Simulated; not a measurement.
Run report: Cu₃Sn, single-point calculation

- system: Cu₃Sn (P2₁/m, 8 atoms in the cell)
- method: DFT PBEsol, scalar-relativistic, plane waves, PAW, no spin polarisation

The structure derives from a Materials Project entry. It belongs to a series of runs on one base structure; here: mode 4 (89.0 1/cm) frozen in, largest displacement -0.100 A. Figures and captions count atoms from 1; the log counts them from 0 in places.

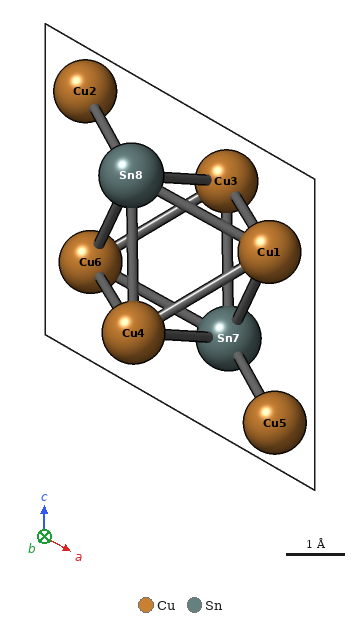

**Figure 1.** The structure as given in the input (ball-and-stick view of the cell of the calculation, set on other vectors, along the b axis; atoms are numbered from 1 in the order of the input). An atom can appear more than once, as a periodic image.

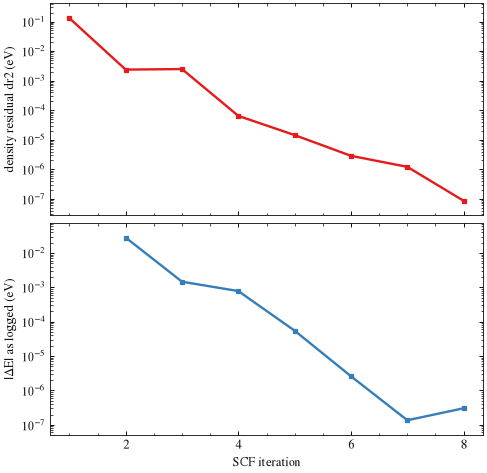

**Figure 2.** Convergence of the self-consistent field: density residual dr2 and size of the energy change against the SCF iteration. The residual falls almost steadily, with no more than small rises.

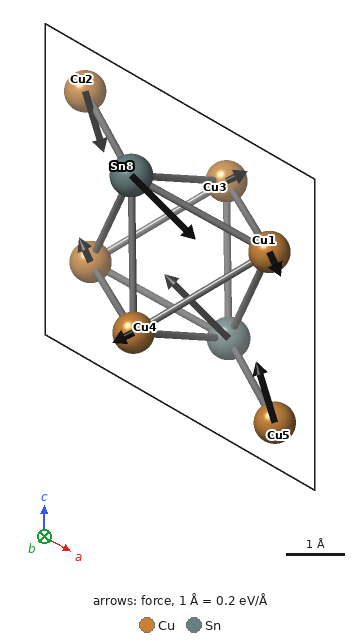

**Figure 3.** Forces on the atoms as black arrows (ball-and-stick view of the cell of the calculation, set on other vectors, along the b axis; atoms are numbered from 1 in the order of the input). The largest act on Sn7, Sn8 (0.32 eV/Å); Cu2, Cu5 (0.23 eV/Å); Cu1, Cu6 (0.10 eV/Å). The geometry is not a stationary point of this energy.

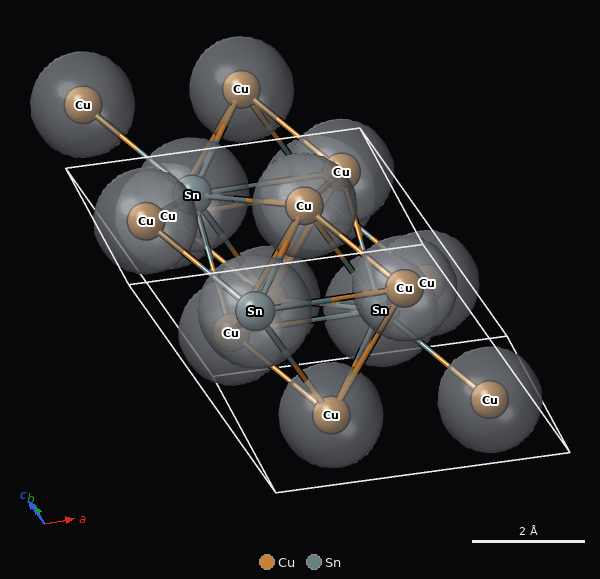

**Figure 4.** Isosurface of the valence electron density at 0.5 e/Å³ (grey), seen at an oblique angle. Sticks mark near contacts. The outline is the cell set on symmetry axes. At this value the density breaks into separate islands; it holds about 85 % of the electrons treated as valence (semicore included). It is pinched off along the Cu–Cu (2.46 Å), Cu–Sn (2.69 Å), Cu–Cu (2.52 Å) and Cu–Cu (2.59 Å) contacts. On the grid the lowest density along these lines, outside the cores, is 0.33 e/Å³ (Cu–Cu, 2.46 Å), 0.29 e/Å³ (Cu–Sn, 2.69 Å), 0.28 e/Å³ (Cu–Cu, 2.52 Å) and 0.26 e/Å³ (Cu–Cu, 2.59 Å). Core electrons are frozen (PAW), so the fields are smoothed inside the atomic spheres.

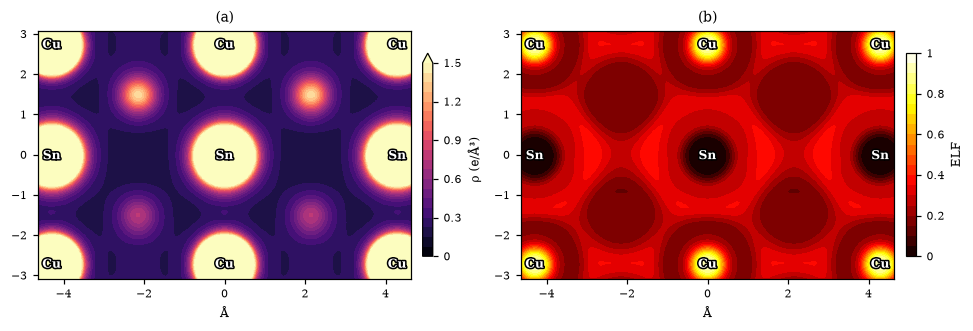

**Figure 5.** (a) valence electron density; (b) electron localisation function on the (100) plane of the conventional cell. The section cuts through Cu and Sn sites. Cu–Sn (2.70 Å): ρ is about 0.3 e/Å³ halfway; the ELF is about 0.35 at the midpoint; no localised pair between them. Cu–Sn (2.76 Å): the density is about 0.26 e/Å³ at the midpoint; the ELF is about 0.30 at the midpoint (no shared electron pair). Away from the nuclei the density in this plane falls to 0.15 e/Å³ at its lowest. The strong features right at Cu lie inside the PAW spheres (semicore, d or f shells) and say nothing about bonding.

The input that produced these results follows, with the program's output.

Input
```yaml
crystal:
  lattice:
    - [5.4538865087, 0.0, 0.0]
    - [-2.7269432544, 4.7232042659, 0.0]
    - [0.0, 0.0, 4.2924096101]
  atoms:
    - { symbol: Cu, position: [0.1498934162, 0.8320214194, 0.75] }
    - { symbol: Cu, position: [0.291262312, 0.1480541086, 0.25] }
    - { symbol: Cu, position: [0.8428137209, 0.6723881826, 0.25] }
    - { symbol: Cu, position: [0.1571862791, 0.3276118174, 0.75] }
    - { symbol: Cu, position: [0.708737688, 0.8519458914, 0.75] }
    - { symbol: Cu, position: [0.8501065838, 0.1679785806, 0.25] }
    - { symbol: Sn, position: [0.3521979565, 0.6804765293, 0.25] }
    - { symbol: Sn, position: [0.6478020435, 0.3195234707, 0.75] }
basis:
  ecutwfc: 420
kpoints:
  mp_grid: { grid: [12, 12, 10] }
hamiltonian:
  xc: pbesol
scf:
  occupations: { method: gaussian, width: 0.15 }
output:
  forces: true
  stress: true
  eigenvalues: true
  write_density: true
  write_potential: true
  elf: true
  volumetric_format: npy
```

Launched with:
```bash
dft run input.yaml --threads 2 --pin off --max-ram 5120MiB --backend cpu --events-out ev --progress --plain --runs-dir out
```

What the program printed
```
Engine: dft, x86_64-unknown-linux-gnu
Pseudopotentials: kind: paw
Pseudopotential: Cu, paw, valence charge 19, recommended cutoff 420 eV (normal), Cu.paw
Pseudopotential: Sn, paw, valence charge 14, recommended cutoff 420 eV (normal), Sn.paw
Functional definition: PBEsol
  exchange = pbesol_x
  correlation = pbesol_c
Crystal: 8 atoms, lattice volume = 110.572 Å³
Basis set: ecut = 420 eV, 2145 PW (Γ), exchange–correlation on 80×80×60 points (8 copies of the dense FFT grid, shifted against one another)
Bands: 86, of which v1, the nominal top of the filled ones, is band 71 counted from 1 (70 counted from 0)
Symmetry: 4 space group operations
Space group: P21/m (ITA 11), of the structure as read, at distance tolerance 4.8e-5 Å
k-points: 444 of 1440
Non-local potential: Cu, projectors of the file, l = 0: 3, l = 1: 2, l = 2: 3, l = 3: 1
Non-local potential: Sn, projectors of the file, l = 0: 2, l = 1: 2, l = 2: 2, l = 3: 2
PAW form: soft (Blöchl's): semilocal exchange-correlation on the pseudo side does not see the compensation charge
PAW frozen core: Cu, regenerated for the run's functional, and the local potential with it (the file was generated under x = pbe(κ = 0.804, μ = 0.2195149727645171), c = pbe(β = 0.06672455060314922))
PAW frozen core: Sn, regenerated for the run's functional, and the local potential with it (the file was generated under x = pbe(κ = 0.804, μ = 0.2195149727645171), c = pbe(β = 0.06672455060314922))
PAW one-centre angular grid: Cu, 590 points (default); XC on 64 Gauss nodes
PAW one-centre angular grid: Sn, 590 points (default); XC on 64 Gauss nodes
Initial density: superposition of atomic densities (neutral atoms: chi_scale 0, normalization atom), corrected by the library's trained network
Initial wavefunctions: pseudopotential atomic-orbital guess
Functional: x = pbesol(κ = 0.804, μ = 0.12345679012345678), c = pbesol(β = 0.046)
SCF iter   1: F=—  HF=-51432.290722 eV  |F-HF|=—  |Δ(HF+E_count)|=         —  Δρ=1.49e-2  dr2=1.31e-1  ethr=1.77e-3  ⟨swp⟩=5.1  Hψ=134761  notcnv=0  defer=943
preconditioner: auto → Kerker (q_TF=auto, 2.844 Å⁻¹)  [metal: Δε(μ)=0.005 eV  Ē_g=13.169 eV  σ=0.150 eV  W_gap=0.02  n_scr=44 (ndim 8)  ℏωp=34.2 eV  f_vac=0.000  D(μ)=1.87/eV (n_scr^D=8)]
SCF iter   2: F=—  HF=-51432.262577 eV  |F-HF|=—  |Δ(HF+E_count)|=   2.81e-2  Δρ=1.85e-3  dr2=2.37e-3  ethr=9.21e-5  ⟨swp⟩=2.0  Hψ=60658  notcnv=0  defer=1309
SCF iter   3: F=—  HF=-51432.261120 eV  |F-HF|=—  |Δ(HF+E_count)|=   1.46e-3  Δρ=1.79e-3  dr2=2.47e-3  ethr=1.67e-6  ⟨swp⟩=2.0  Hψ=55977  notcnv=0  defer=1309
SCF iter   4: F=—  HF=-51432.260341 eV  |F-HF|=—  |Δ(HF+E_count)|=   7.79e-4  Δρ=2.02e-4  dr2=6.43e-5  ethr=1.67e-6  ⟨swp⟩=2.7  Hψ=56169  notcnv=0  defer=1309
SCF iter   5: F=—  HF=-51432.260396 eV  |F-HF|=—  |Δ(HF+E_count)|=   5.48e-5  Δρ=8.32e-5  dr2=1.44e-5  ethr=4.53e-8  ⟨swp⟩=2.0  Hψ=50210  notcnv=0  defer=1309
SCF iter   6: F=—  HF=-51432.260393 eV  |F-HF|=—  |Δ(HF+E_count)|=   2.59e-6  Δρ=4.88e-5  dr2=2.86e-6  ethr=1.02e-8  ⟨swp⟩=2.0  Hψ=50540  notcnv=0  defer=1309
SCF iter   7: F=—  HF=-51432.260393 eV  |F-HF|=—  |Δ(HF+E_count)|=   1.36e-7  Δρ=3.90e-5  dr2=1.21e-6  ethr=2.02e-9  ⟨swp⟩=2.0  Hψ=63355  notcnv=0  defer=1309
SCF iter   8: F=-51432.260393 eV  HF=-51432.260393 eV  |F-HF|=6.83e-8  |Δ(HF+E_count)|=   3.04e-7  Δρ=7.50e-6  dr2=8.58e-8  ethr=7.04e-11  ⟨swp⟩=12.0  Hψ=304716  notcnv=0
SCF 1 converged in 8 iterations: F = -51432.260393 eV  dr2 = 8.58e-8
  greatest PAW one-centre occupation: 1.000 electrons in one spin orbital (limit 2), on the Cu atom at site 4 (counted from 0), in its partial waves of l = 0
SCF converged after 8 iterations
Free energy (F): -51432.260393 eV
Harris-Foulkes:  -51432.260393 eV  (|F-HF|=6.83e-8)
Internal energy: -51432.239769 eV  (E = F + TS)
E sigma→0 (E₀):  -51432.250081 eV
Entropy (-TS):   -0.020624 eV (-2.578 meV/atom)
Fermi energy:    16.609601 eV
--- Per-component energies (eV) ---
  E_band       = -2224.030029
  E_kinetic    = 2183.193467
  E_local      = -27493.536367  (includes V_loc(G=0)·N_el)
  E_nonlocal   = 2304.379752
  E_hartree    = 12554.999071
  E_xc         = -1293.311879
  E_vxc        = -887.782106  (∫ρ·V_xc dr)
  E_paw        = -17907.671153  (= ΣΔE_a)
  E_vpaw       = -3440.302397  (= ΣTr[D̂ρ^β])
  E_aug_tail   = 0.001428  (compensation charges beyond the density's cutoff)
  E_ewald      = -21782.100979
  E_core_change = 1.806893  (= ΣΔE_core)
  E_smearing   = -0.020624  (= −TS)
  E_closure    = 0.000000  (closes the sum)
  Σ components = -51432.260393   (vs F -51432.260393, Δ=0.00e0)
--- Forces (eV/Å), atoms counted from 1 ---
  atom   1  Cu     0.08697358     0.04029902    -0.00000000
  atom   2  Cu     0.21564038     0.06566640    -0.00000000
  atom   3  Cu    -0.03611888     0.07520933     0.00000000
  atom   4  Cu     0.03611888    -0.07520933    -0.00000000
  atom   5  Cu    -0.21564038    -0.06566640     0.00000000
  atom   6  Cu    -0.08697358    -0.04029902     0.00000000
  atom   7  Sn    -0.22546195    -0.22618263    -0.00000000
  atom   8  Sn     0.22546195     0.22618263     0.00000000
  max |Σ_I F_I| component: 2.78e-17 eV/Å
--- Stress (GPa, compression-positive) ---
        2.008883       0.713298      -0.000000
        0.713298      -0.004194      -0.000000
       -0.000000      -0.000000      -1.278091
  P = ⅓ Tr σ = 0.2422 GPa (2.422 kbar)
--- Band table (eV; the first three rows and the last of 444) ---
  k-point 0: bands = ["-96.0791", "-96.0764", "-96.0744", "-96.0727", "-96.0492", "-96.0484", "-53.6414", "-53.6392", "-53.6340", "-53.6306", "-53.6303", "-53.6262", "-53.6107", "-53.6077", "-53.6003", "-53.5981", "-53.5928", "-53.5895", "-53.5739", "-53.5717", "-53.5584", "-53.5581", "-53.5409", "-53.5372", "-4.9163", "-4.9113", "-4.8983", "-4.8938", "-4.8937", "-4.8926", "-4.8862", "-4.8789", "-4.8618", "-4.8472", "4.9765", "8.8446", "11.4015", "11.5298", "11.6540", "11.7398", "11.7656", "11.8120", "11.9916", "12.3363", "12.3497", "12.6091", "12.6568", "12.8460", "12.9833", "13.0524", "13.0769", "13.2206", "13.3356", "13.3678", "13.5878", "13.7042", "13.7507", "13.7655", "13.7964", "13.9112", "13.9163", "13.9373", "13.9710", "14.2964", "14.3994", "14.4016", "14.4412", "14.8427", "14.8995", "14.9423", "15.6231", "15.7680", "17.5365", "19.7661", "20.9579", "21.2623", "21.8815", "21.8858", "22.1751", "22.2011", "23.7990", "23.8717", "23.9267", "24.1801", "24.2433", "25.1911"]
  k-point 1: bands = ["-96.0789", "-96.0764", "-96.0745", "-96.0727", "-96.0492", "-96.0484", "-53.6408", "-53.6404", "-53.6346", "-53.6343", "-53.6265", "-53.6251", "-53.6095", "-53.6085", "-53.6006", "-53.5974", "-53.5931", "-53.5898", "-53.5737", "-53.5723", "-53.5585", "-53.5581", "-53.5408", "-53.5372", "-4.9155", "-4.9132", "-4.8999", "-4.8997", "-4.8958", "-4.8876", "-4.8804", "-4.8781", "-4.8608", "-4.8475", "5.0590", "8.8016", "11.4582", "11.5795", "11.6561", "11.6763", "11.7422", "11.8236", "11.9093", "12.3532", "12.3682", "12.6107", "12.6592", "12.7528", "13.0182", "13.1383", "13.2156", "13.2711", "13.3306", "13.3618", "13.3760", "13.6948", "13.7187", "13.7529", "13.7561", "13.9270", "13.9311", "13.9626", "13.9629", "14.2998", "14.3898", "14.3969", "14.3976", "14.8558", "14.8568", "14.9018", "15.6170", "15.7409", "18.1324", "19.0772", "20.5042", "20.7586", "21.1652", "21.2339", "21.4093", "23.0744", "24.3861", "24.5729", "24.7604", "24.9775", "25.0671", "25.4349"]
  k-point 2: bands = ["-96.0786", "-96.0761", "-96.0748", "-96.0730", "-96.0492", "-96.0485", "-53.6428", "-53.6400", "-53.6373", "-53.6346", "-53.6270", "-53.6193", "-53.6095", "-53.6068", "-53.6013", "-53.5963", "-53.5939", "-53.5904", "-53.5736", "-53.5734", "-53.5585", "-53.5583", "-53.5405", "-53.5375", "-4.9204", "-4.9106", "-4.9042", "-4.9031", "-4.9010", "-4.8792", "-4.8759", "-4.8724", "-4.8587", "-4.8484", "5.3047", "8.6288", "11.3556", "11.4544", "11.6244", "11.7123", "11.7261", "11.8767", "12.0089", "12.4049", "12.4215", "12.6164", "12.6715", "12.6919", "13.0379", "13.1090", "13.2017", "13.3051", "13.3310", "13.4325", "13.5963", "13.6567", "13.6651", "13.7264", "13.7471", "13.9120", "13.9460", "13.9538", "14.0503", "14.2708", "14.3130", "14.3868", "14.3891", "14.7273", "14.7800", "14.8725", "15.5818", "15.6458", "18.0297", "19.2742", "19.6931", "19.8788", "20.1160", "20.2183", "20.4950", "24.7499", "25.1870", "25.4884", "26.2259", "26.3136", "26.3395", "26.4357"]
  k-point 443: bands = ["-96.0759", "-96.0759", "-96.0752", "-96.0752", "-96.0490", "-96.0490", "-53.6435", "-53.6435", "-53.6375", "-53.6375", "-53.6130", "-53.6130", "-53.6106", "-53.6106", "-53.5965", "-53.5965", "-53.5906", "-53.5906", "-53.5719", "-53.5719", "-53.5680", "-53.5680", "-53.5392", "-53.5392", "-4.9056", "-4.9056", "-4.8916", "-4.8916", "-4.8874", "-4.8874", "-4.8708", "-4.8708", "-4.8642", "-4.8642", "7.7669", "7.7669", "9.6469", "9.6469", "11.6198", "11.6198", "11.7680", "11.7680", "12.2769", "12.2769", "12.6511", "12.6511", "12.7081", "12.7081", "12.8675", "12.8675", "13.0571", "13.0571", "13.1341", "13.1341", "13.5658", "13.5658", "13.6787", "13.6787", "13.6905", "13.6905", "13.9152", "13.9152", "13.9711", "13.9711", "14.2081", "14.2081", "14.3656", "14.3656", "15.0519", "15.0519", "15.4192", "15.4192", "20.8587", "20.8587", "21.0094", "21.0094", "21.5053", "21.5053", "22.0804", "22.0804", "24.2754", "24.2754", "25.5929", "25.5929", "27.1345", "27.1345"]
```

Key numbers

- outcome: converged
- space group (tolerance 0.01 Å): P2₁/m (11)
- electrons treated: 142
- free energy: −51432.2604 eV
- Fermi energy: 16.610 eV
- gap on the k-point mesh: none (metallic)
- pressure: 0.24 GPa
- largest force (length of the vector): 0.319 eV/Å
- hardware: 2 threads of Intel Xeon (Granite Rapids), 32 GiB of memory available, shared host
- wall time: 77 s (CPU time 2.5 min)
- peak memory: 2.6 GiB
